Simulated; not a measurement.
# Geometry relaxation of GeNHCl$_{2}$

- system: GeNHCl$_{2}$
- method: RKS PBE0-D4/def2-TZVP

Figures and captions count atoms from 1; the log counts them from 0 in places.

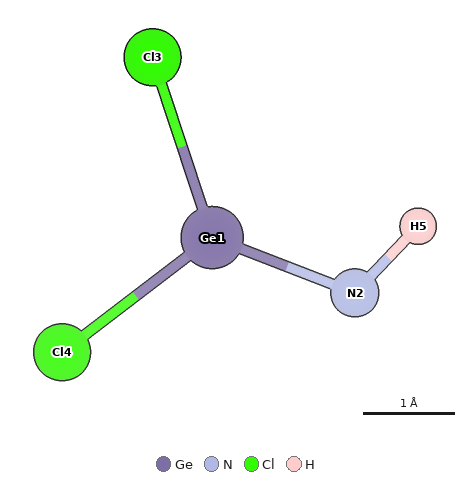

**Figure 1.** The input geometry (ball-and-stick view, seen on its broad side; atoms are numbered from 1 in the order of the input). Sticks mark near contacts. Bond lengths as drawn: Cl–Ge 2.09 to 2.11 Å, Ge–N 1.70 Å and H–N 1.02 Å.

## Input
```yaml
crystal:
  periodic: [false, false, false]
  atoms:
    - {symbol: Ge, position_ang: [0.087271, 0.805208, 0.689651]}
    - {symbol: N, position_ang: [0.450981, -0.104023, -0.694873]}
    - {symbol: Cl, position_ang: [0.929878, 2.619487, 1.370408]}
    - {symbol: Cl, position_ang: [-1.388216, 0.184674, 2.032991]}
    - {symbol: H, position_ang: [1.187712, 0.324071, -1.250791]}
basis:
  gaussian: {orbitals: def2-TZVP}
hamiltonian: {xc: pbe0, dispersion: d4}
relax: {f_tol: 0.005, max_steps: 200}
```

Hardware: 8 threads of AMD EPYC, 31 GiB of memory available, shared host.

Launched with:
```bash
dft run in.yaml --threads 8 --pin off --events-out ev --progress --plain --max-ram 19148MiB
```

## The program's output
```
Functional definition: PBE0
  name "PBE0"
  cite "Adamo & Barone, J. Chem. Phys. 110, 6158 (1999) doi:10.1063/1.478522"
  cite "Perdew, Burke & Ernzerhof, Phys. Rev. Lett. 77, 3865 (1996) doi:10.1103/PhysRevLett.77.3865"
  parent pbe
  parameter a = 0.25
  parameter kappa = 0.804
  parameter beta = 0.06672455060314922
  exchange = (1 - a)*pbe_x(kappa = kappa, mu = beta*pi^2/3) + a*exact_x
  correlation = pbe_c(beta = beta)
1136 factors; their error is unknown
mean field evaluation 1: about -83044.3443 eV, gradient 7.2e1 eV
mean field evaluation 2: about -82966.6571 eV, gradient 1.6e2 eV
mean field evaluation 4: about -83054.5198 eV, gradient 1.3e1 eV
mean field evaluation 8: about -83054.8124 eV, gradient 1.8e-1 eV
mean field evaluation 16: about -83055.1600 eV, gradient 4.8e-4 eV
mean field -83055.16002598 eV, -3052.2208341454 hartree, gradient 2.2e-5 eV, S^2 0.000000; 0 other end points of the search recorded, 0 dependent functions left out
the calculation of the forces begins
reference -83055.16005077 eV, -3052.2208350565 hartree; 37, 37 occupied and 122, 122 virtual orbitals, 1136 factors
relax step   1: F+E_penalty+E_count = -83055.29330419 eV  Δ(F+E_penalty+E_count) = +0.000e0 eV  max|allowed force component| = 5.294e-1 eV/Å  Δτ_max = 0.0000 Å  (30 SCF iters, accepted)
these checks for a lower state are left out or cut short: starts, cluster_reference, orbital_swaps, neighbouring_geometries, increment
1136 factors; their error is unknown
mean field -83055.17403631 eV, -3052.2213490154 hartree, gradient 1.5e-5 eV, S^2 0.000000; 0 other end points of the search recorded, 0 dependent functions left out
the calculation of the forces begins
reference -83055.17406109 eV, -3052.2213499260 hartree; 37, 37 occupied and 122, 122 virtual orbitals, 1136 factors
relax step   2: F+E_penalty+E_count = -83055.30698340 eV  Δ(F+E_penalty+E_count) = -1.368e-2 eV  max|allowed force component| = 1.093e-1 eV/Å  Δτ_max = 0.0438 Å  (32 SCF iters, accepted)
these checks for a lower state are left out or cut short: starts, cluster_reference, orbital_swaps, neighbouring_geometries, increment
1136 factors; their error is unknown
mean field evaluation 32: about -83055.1747 eV, gradient 2.3e-3 eV
mean field -83055.17474957 eV, -3052.2213752272 hartree, gradient 1.3e-5 eV, S^2 0.000000; 0 other end points of the search recorded, 0 dependent functions left out
the calculation of the forces begins
reference -83055.17477435 eV, -3052.2213761378 hartree; 37, 37 occupied and 122, 122 virtual orbitals, 1136 factors
relax step   3: F+E_penalty+E_count = -83055.30765264 eV  Δ(F+E_penalty+E_count) = -6.692e-4 eV  max|allowed force component| = 5.502e-2 eV/Å  Δτ_max = 0.0082 Å  (33 SCF iters, accepted)
these checks for a lower state are left out or cut short: starts, cluster_reference, orbital_swaps, neighbouring_geometries, increment
1136 factors; their error is unknown
mean field -83055.17493995 eV, -3052.2213822236 hartree, gradient 1.2e-5 eV, S^2 0.000000; 0 other end points of the search recorded, 0 dependent functions left out
the calculation of the forces begins
reference -83055.17496472 eV, -3052.2213831341 hartree; 37, 37 occupied and 122, 122 virtual orbitals, 1136 factors
relax step   4: F+E_penalty+E_count = -83055.30781345 eV  Δ(F+E_penalty+E_count) = -1.608e-4 eV  max|allowed force component| = 7.133e-2 eV/Å  Δτ_max = 0.0129 Å  (33 SCF iters, accepted)
these checks for a lower state are left out or cut short: starts, cluster_reference, orbital_swaps, neighbouring_geometries, increment
1136 factors; their error is unknown
mean field -83055.17515347 eV, -3052.2213900702 hartree, gradient 1.3e-5 eV, S^2 0.000000; 0 other end points of the search recorded, 0 dependent functions left out
the calculation of the forces begins
reference -83055.17517824 eV, -3052.2213909808 hartree; 37, 37 occupied and 122, 122 virtual orbitals, 1136 factors
relax step   5: F+E_penalty+E_count = -83055.30802230 eV  Δ(F+E_penalty+E_count) = -2.089e-4 eV  max|allowed force component| = 4.998e-2 eV/Å  Δτ_max = 0.0135 Å  (33 SCF iters, accepted)
these checks for a lower state are left out or cut short: starts, cluster_reference, orbital_swaps, neighbouring_geometries, increment
1136 factors; their error is unknown
mean field -83055.17525886 eV, -3052.2213939435 hartree, gradient 1.4e-5 eV, S^2 0.000000; 0 other end points of the search recorded, 0 dependent functions left out
the calculation of the forces begins
reference -83055.17528364 eV, -3052.2213948540 hartree; 37, 37 occupied and 122, 122 virtual orbitals, 1136 factors
relax step   6: F+E_penalty+E_count = -83055.30813291 eV  Δ(F+E_penalty+E_count) = -1.106e-4 eV  max|allowed force component| = 2.703e-3 eV/Å  Δτ_max = 0.0047 Å  (34 SCF iters, accepted)
1136 factors; their error is unknown
mean field evaluation 64: about -83054.8251 eV, gradient 3.9e-1 eV
```

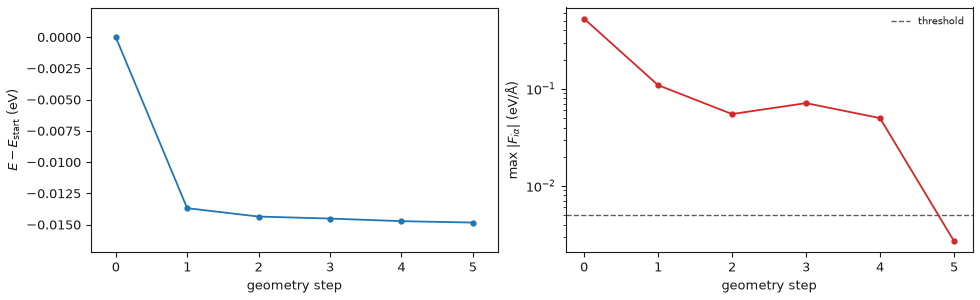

**Figure 2.** Progress of the relaxation, step by step (the first geometry is step 0 here and step 1 in the log).

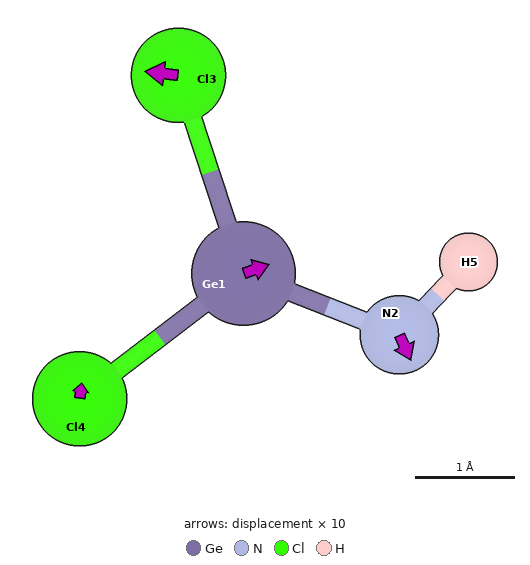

**Figure 3.** The starting structure with the displacements as pink arrows, magnified 10 times (ball-and-stick view, seen on its broad side). The two geometries are laid on each other by the best rigid fit. The largest move after the best rigid fit is that of Cl3, 0.035 Å. Largest moves by element: Cl 0.035 Å, N 0.029 Å, Ge 0.028 Å, H 0.007 Å. Distances before and after: Ge1–Cl4 2.090 → 2.105 Å, Ge1–Cl3 2.113 → 2.128 Å, N2–H5 1.017 → 1.022 Å. Among the angles that change: N2–Ge1–Cl3 129.6° → 132.6°, Ge1–N2–H5 112.1° → 109.2°, Cl3–Ge1–Cl4 109.2° → 107.0°. The energy falls by 0.015 eV in 5 geometry steps. Largest force component: 0.53 eV/Å at the start, 0.0027 eV/Å at the end. (Atoms are counted from 1 in the order of the input.)

```
mean field -83055.17525886 eV, -3052.2213939435 hartree, gradient 3.9e-5 eV, S^2 0.000000; 1 other end points of the search recorded, 0 dependent functions left out
the calculation of the forces begins
reference -83055.17528364 eV, -3052.2213948540 hartree; 37, 37 occupied and 122, 122 virtual orbitals, 1136 factors
Total energy: -83055.30815768 eV, -3052.2262778849 hartree
Atom 0 at     0.104665     0.806359     0.667343 Å, force    -0.002277    -0.001325     0.001815 eV/Å
Atom 1 at     0.440791    -0.128769    -0.706923 Å, force     0.001241    -0.000888    -0.002704 eV/Å
Atom 2 at     0.916491     2.631854     1.400424 Å, force     0.000426     0.001385     0.000753 eV/Å
Atom 3 at    -1.377468     0.198013     2.032369 Å, force     0.000563     0.000963     0.000220 eV/Å
Atom 4 at     1.183147     0.321961    -1.245826 Å, force     0.000046    -0.000136    -0.000084 eV/Å
Dipole moment:     0.120947     0.281401     0.118520 e Å
```

## Trajectory as extended XYZ (Å, eV, eV/Å), 6 frames, from step=1 to step=6
```
5
Properties=species:S:1:pos:R:3:forces:R:3 step=1 energy=-83055.29330
Ge    0.0873    0.8052    0.6897    0.2899  -0.1446  -0.5294
N     0.4510   -0.1040   -0.6949   -0.2693  -0.2394   0.1179
Cl    0.9299    2.6195    1.3704    0.0462   0.2570   0.1933
Cl   -1.3882    0.1847    2.0330   -0.1526  -0.0438   0.1603
H     1.1877    0.3241   -1.2508    0.0857   0.1708   0.0579
5
Properties=species:S:1:pos:R:3:forces:R:3 step=2 energy=-83055.30698
Ge    0.1053    0.8108    0.6711    0.0764   0.0489  -0.0549
N     0.4412   -0.1210   -0.7030   -0.0791  -0.1093   0.0048
Cl    0.9147    2.6372    1.4075   -0.0081  -0.0086   0.0043
Cl   -1.3760    0.1950    2.0283   -0.0376  -0.0106   0.0375
H     1.1824    0.3074   -1.2565    0.0484   0.0795   0.0083
5
Properties=species:S:1:pos:R:3:forces:R:3 step=3 energy=-83055.30765
Ge    0.1072    0.8106    0.6676    0.0076   0.0367   0.0325
N     0.4446   -0.1283   -0.7014   -0.0296  -0.0550  -0.0418
Cl    0.9139    2.6359    1.4097   -0.0042  -0.0111  -0.0119
Cl   -1.3767    0.1982    2.0288    0.0026  -0.0011   0.0014
H     1.1786    0.3130   -1.2572    0.0237   0.0305   0.0198
5
Properties=species:S:1:pos:R:3:forces:R:3 step=4 energy=-83055.30781
Ge    0.1081    0.8088    0.6659   -0.0462   0.0189   0.0713
N     0.4351   -0.1251   -0.7096    0.0521  -0.0201  -0.0510
Cl    0.9125    2.6350    1.4063    0.0082  -0.0078  -0.0098
Cl   -1.3746    0.1978    2.0322    0.0195   0.0101  -0.0239
H     1.1865    0.3130   -1.2474   -0.0336  -0.0011   0.0134
5
Properties=species:S:1:pos:R:3:forces:R:3 step=5 energy=-83055.30802
Ge    0.1031    0.8033    0.6664    0.0026   0.0058   0.0022
N     0.4420   -0.1292   -0.7096   -0.0500  -0.0195   0.0484
Cl    0.9162    2.6293    1.3982    0.0003  -0.0020  -0.0021
Cl   -1.3778    0.2004    2.0354    0.0020  -0.0061  -0.0092
H     1.1841    0.3256   -1.2430    0.0450   0.0218  -0.0393
5
Properties=species:S:1:pos:R:3:forces:R:3 step=6 energy=-83055.30813
Ge    0.1047    0.8064    0.6673   -0.0023  -0.0013   0.0018
N     0.4408   -0.1288   -0.7069    0.0012  -0.0009  -0.0027
Cl    0.9165    2.6319    1.4004    0.0004   0.0014   0.0008
Cl   -1.3775    0.1980    2.0324    0.0006   0.0010   0.0002
H     1.1831    0.3220   -1.2458    0.0000  -0.0001  -0.0001
```

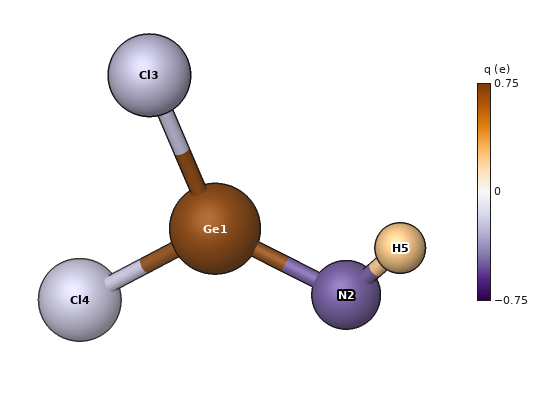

**Figure 4.** Mulliken charges, as the colour of each atom (ball-and-stick view, seen at a tilt; atoms are numbered from 1 in the order of the input; Mulliken charges depend strongly on the basis). By element: Ge +0.72, N −0.50, Cl −0.23 to −0.22 and H +0.23 e.

## Results in brief

```csv
quantity,value
outcome,converged
total energy,−83055.3082 eV
mean-field energy,−83055.1753 eV
dispersion energy,−0.1329 eV
SCF solution under orbital rotations,stable
largest force (length of the vector) at the end,0.003 eV/Å
dipole moment,1.58 D
wall time,3.9 s (CPU time 25 s)
peak memory,0.53 GiB
```
